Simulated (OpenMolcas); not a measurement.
CH₂F₂N (charge −1): energy and gradient calculation (part 1 of 2)

System: CH₂F₂N, charge −1.
Method: mPW1PW91/4-31G, RKS, C-PCM solvent water (OpenMolcas 26.06).

The geometry is that of the parent species in another charge or spin state. The geometry comes from this level: GFN2-xTB.

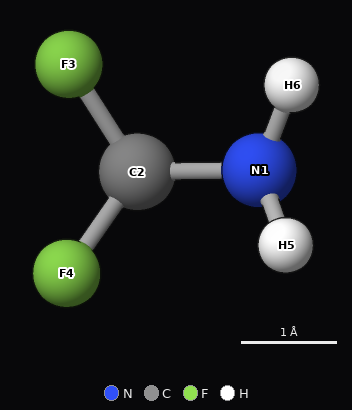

Fig. 1: The input geometry (ball-and-stick view, seen at a tilt; atoms are numbered from 1 in the order of the input). Bond lengths as drawn: C–F 1.35 Å, C–N 1.37 Å and H–N 1.01 Å.

## The input
```
* CH2F2N Kohn-Sham DFT
&GATEWAY
Coord
6
bohr
N     -0.10520105     1.44603733     0.30664586
C     -0.81269562    -1.03165818    -0.01456979
F      0.30084440    -2.72825430     1.54220549
F     -0.72607057    -1.89819210    -2.41312357
H      0.39285516     2.39936636    -1.27291952
H      0.95026768     1.81271979     1.85178042
Basis = 4-31G
Group = NoSym
RICD
RF-Input
PCM-Model
Solvent=water
Conductor
End of RF-Input
&SEWARD
&SCF
Charge = -1
KSDFT = HYB_GGA_XC_MPW1PW
PrOrbitals = 1 2
&ALASKA
```

Run on 1 thread of Arm Neoverse V2, 24 GiB of memory available, shared host.

Launch command:
```bash
export MOLCAS_MEM=1860
pymolcas calc.inp > calc.log
```

## Log
```
--- Start Module: gateway ---

                                              &GATEWAY

                       available to each process: 1.9 GB of memory, 1 thread

++    Symmetry information:
      ---------------------

                    Character Table for C1

                             E
                    a        1  x, y, xy, Rz, z, xz, Ry, yz, Rx, I
--

++    Basis set information:
      ----------------------

      Basis set label: N.4-31G.........

      Electronic valence basis set:
      ------------------
      Associated Effective Charge   7.000000 au
      Associated Actual Charge      7.000000 au
      Nuclear Model: Point charge

      Shell  nPrim  nBasis  Cartesian Spherical Contaminant
         s       8       3        X
         p       4       2        X

      Basis set label: C.4-31G.........

      Electronic valence basis set:
      ------------------
      Associated Effective Charge   6.000000 au
      Associated Actual Charge      6.000000 au
      Nuclear Model: Point charge

      Shell  nPrim  nBasis  Cartesian Spherical Contaminant
         s       8       3        X
         p       4       2        X

      Basis set label: F.4-31G.........

      Electronic valence basis set:
      ------------------
      Associated Effective Charge   9.000000 au
      Associated Actual Charge      9.000000 au
      Nuclear Model: Point charge

      Shell  nPrim  nBasis  Cartesian Spherical Contaminant
         s       8       3        X
         p       4       2        X

      Basis set label: H.4-31G.........

      Electronic valence basis set:
      ------------------
      Associated Effective Charge   1.000000 au
      Associated Actual Charge      1.000000 au
      Nuclear Model: Point charge

      Shell  nPrim  nBasis  Cartesian Spherical Contaminant
         s       4       2        X
--

++    Molecular structure info:
      -------------------------

                    ************************************************
                    **** Cartesian Coordinates / bohr, angstrom ****
                    ************************************************

     Center  Label                x              y              z                     x              y              z
        1      N1              -0.105201       1.446037       0.306646             -0.055670       0.765210       0.162270
        2      C2              -0.812696      -1.031658      -0.014570             -0.430060      -0.545930      -0.007710
        3      F3               0.300844      -2.728254       1.542205              0.159200      -1.443730       0.816100
        4      F4              -0.726071      -1.898192      -2.413124             -0.384220      -1.004480      -1.276970
        5      H5               0.392855       2.399366      -1.272920              0.207890       1.269690      -0.673600
        6      H6               0.950268       1.812720       1.851780              0.502860       0.959250       0.979920

                    ***************************************
                    *    InterNuclear Distances / bohr    *
                    ***************************************

               1 N1            2 C2            3 F3            4 F4            5 H5            6 H6
    1 N1       0.000000
    2 C2       2.596672        0.000000
    3 F3       4.372207        2.557725        0.000000
    4 F4       4.355054        2.551753        4.169914        0.000000
    5 H5       1.911001        3.848211        5.850290        4.584874        0.000000
    6 H6       1.906807        3.831682        4.597612        5.896642        3.227788        0.000000

                    *******************************************
                    *    InterNuclear Distances / angstrom    *
                    *******************************************

               1 N1            2 C2            3 F3            4 F4            5 H5            6 H6
    1 N1       0.000000
    2 C2       1.374099        0.000000
    3 F3       2.313672        1.353490        0.000000
    4 F4       2.304595        1.350330        2.206624        0.000000
    5 H5       1.011258        2.036385        3.095840        2.426211        0.000000
    6 H6       1.009039        2.027639        2.432951        3.120368        1.708072        0.000000

                    **************************************
                    *    Valence Bond Angles / degree    *
                    **************************************
                          Atom centers                 Phi
                      2 C2       1 N1       5 H5       116.41
                      2 C2       1 N1       6 H6       115.76
                      5 H5       1 N1       6 H6       115.44
                      1 N1       2 C2       3 F3       116.04
                      1 N1       2 C2       4 F4       115.53
                      3 F3       2 C2       4 F4       109.40

           ***************************************************************
           *              Valence Dihedral Angles / degree               *
           ***************************************************************
                    Atom centers                       Phi1     Phi2     Theta
           3 F3       2 C2       1 N1       5 H5        116.04   116.41   130.75
           3 F3       2 C2       1 N1       6 H6        116.04   115.76    -9.80
           4 F4       2 C2       1 N1       5 H5        115.53   116.41     0.73
           4 F4       2 C2       1 N1       6 H6        115.53   115.76  -139.82
--

            Nuclear Potential Energy            124.50311473 au

--- Stop Module: gateway /rc=_RC_ALL_IS_WELL_ ---

--- Start Module: seward ---

                                              &SEWARD

                       available to each process: 1.9 GB of memory, 1 thread

               SEWARD will generate:
                  Multipole Moment integrals up to order  2
                  Kinetic Energy integrals
                  Nuclear Attraction integrals (point charge)
                  One-Electron Hamiltonian integrals
                  Velocity integrals
                  Reaction Field integrals (PCM)
                  Orbital angular momentum around ( -0.2719  -1.1479  -0.1794 )
                  Velocity quadrupole around ( -0.2719  -1.1479  -0.1794 )
                  RI decomposed two-electron repulsion integrals stored Cholesky style
                   - acCD auxiliary basis
                   - CD Threshold:   1.00E-04

                   Integrals are discarded if absolute value <: 1.00E-14
                   Integral cutoff threshold is set to       <: 1.00E-16

            Nuclear Potential Energy            124.50311473 au

      Basis set specifications :
      Symmetry species         a
      Basis functions           40

--- Stop Module: seward /rc=_RC_ALL_IS_WELL_ ---

--- Start Module: scf ---

                                                &SCF

                       available to each process: 1.9 GB of memory, 1 thread

++    Input section:
      --------------

      Header of the integral files:

      Cartesian coordinates in angstrom:
      -----------------------------------------------------
      No.  Label        X            Y            Z
      -----------------------------------------------------
       1   N1        -0.05567000   0.76521000   0.16227000
       2   C2        -0.43006000  -0.54593000  -0.00771000
       3   F3         0.15920000  -1.44373000   0.81610000
       4   F4        -0.38422000  -1.00448000  -1.27697000
       5   H5         0.20789000   1.26969000  -0.67360000
       6   H6         0.50286000   0.95925000   0.97992000
      -----------------------------------------------------
      Nuclear repulsion energy =  124.50311473
--

++    Orbital specifications:
      -----------------------

      Symmetry species               1
                                     a
      Frozen orbitals                0
      Aufbau                        17
      Start temperature = 0.500
      End temperature   = 0.010
      Temperature Factor= 0.460
      Deleted orbitals               0
      Total number of orbitals      40
      Number of basis functions     40
--

      Molecular charge                          -1.000

      Polarizable Continuum Model (PCM) activated
      Solvent: water
      Version: Conductor
      Average area for surface element on the cavity boundary: 0.4000 angstrom^2
      Minimum radius for added spheres: 0.2000 angstrom
      Calculation type: equilibrium

      Numerical integration parameters
      --------------------------------
      Radial quadrature type:                         MHL
      Size of radial grid:                            75
      Lebedev angular grid:                           29
      Angular grid pruned with the crowding factor:  3.00E+00
                                 and fading factor:  6.00E+00
      Screening threshold for integral computation:   1.00E-11
      Radial quadrature accuracy:                     1.00E-25
      Maximum batch size:                             128
      AO values are stored on disk
      The same grid will be used for all iterations.

      DFT functional specifications
      -----------------------------
      Using Libxc version: 6.2.2
      Please cite the following reference:
      S. Lehtola, C. Steigemann, M. J.T. Oliveira, and M. A.L. Marques.,  SoftwareX 7, 1–5 (2018) doi:10.1016/j.softx.2017.11.002

      * mPW1PW

++    Optimization specifications:
      ----------------------------

      SCF Algorithm: LK-RI/DF
      LK screening threshold:                     4.50E-02
      Local-Exchange (LK) algorithm.
       - the density matrix is decomposed
      The actual AO density is used
      Number of density matrices in core                 5
      Maximum number of NDDO SCF iterations            400
      Maximum number of HF SCF iterations              400
      Threshold for SCF energy change             1.00E-09
      Threshold for density matrix                1.00E-04
      Threshold for Fock matrix                   1.50E-04
      Threshold for linear dependence             1.00E-09
      Threshold at which DIIS is turned on        1.50E-01
      Maximum depth in the DIIS procedure                5
      Maximum depth in the BFGS Hessian update          30
      Threshold at which QNR/C2DIIS is turned on  7.50E-02
      Threshold for Norm(delta) (QNR/C2DIIS)      1.00E-03
      All orbitals punched on: SCFORB
--

      Input vectors read from INPORB
      Orbital file label: *Guess orbitals

++ Convergence information
                                   [...]      iterations: Energy and convergence statistics

Iter     Tot. [...]      One-elec.       Two-elec.     Energy      Max Dij or  Max Fij      DNorm      TNorm      AccCon     Time
         Energy          Energy          Energy        Change      Delta Norm                                                in Sec.
   1  -288.619249655  -443.667626057   147.572684899   0.00E+00    2.08E-01*   4.08E-01*    8.46E+00   5.62E+01   None         0.
   2  -289.648470603  -442.065153941   144.940991834  -1.03E+00*   2.84E-01*   3.16E-01*    1.37E+01   5.55E+01   EDIIS        0.
   3  -290.981395466  -440.612830697   142.155743728  -1.33E+00*   2.77E-01*   2.70E-01*    9.43E+00   5.51E+01   EDIIS        0.
   4  -292.617758329  -450.639760757   150.546310924  -1.64E+00*   3.41E-01*   2.30E-01*    7.69E+00   5.67E+01   EDIIS        0.
   5  -292.948969142  -443.864974909   143.440314264  -3.31E-01*   1.60E-01*   1.15E-01*    8.44E+00   5.53E+01   EDIIS        0.
   6  -293.244463335  -448.109454947   147.389300108  -2.95E-01*   1.36E-01*   6.95E-02*    7.77E+00   5.62E+01   EDIIS        0.
   7  -293.230949570  -446.702468712   145.995827638   1.35E-02*   2.95E-02*   3.58E-02*    7.96E+00   5.59E+01   EDIIS        0.
   8  -293.272423016  -447.233929029   146.485814510  -4.15E-02*   3.84E-02*   8.52E-03*    7.80E+00   5.60E+01   EDIIS        0.
   9  -293.272460600  -447.507797637   146.759645534  -3.76E-05*   9.20E-03*   4.42E-03*    7.75E+00   5.60E+01   EDIIS        0.

       Fermi aufbau procedure completed!
      nOcc=   17
```

The OpenMolcas run behind this (6 atoms in its input) needed 5.7 s of wall time on one thread of Arm Neoverse V2. The machine was shared with other jobs.
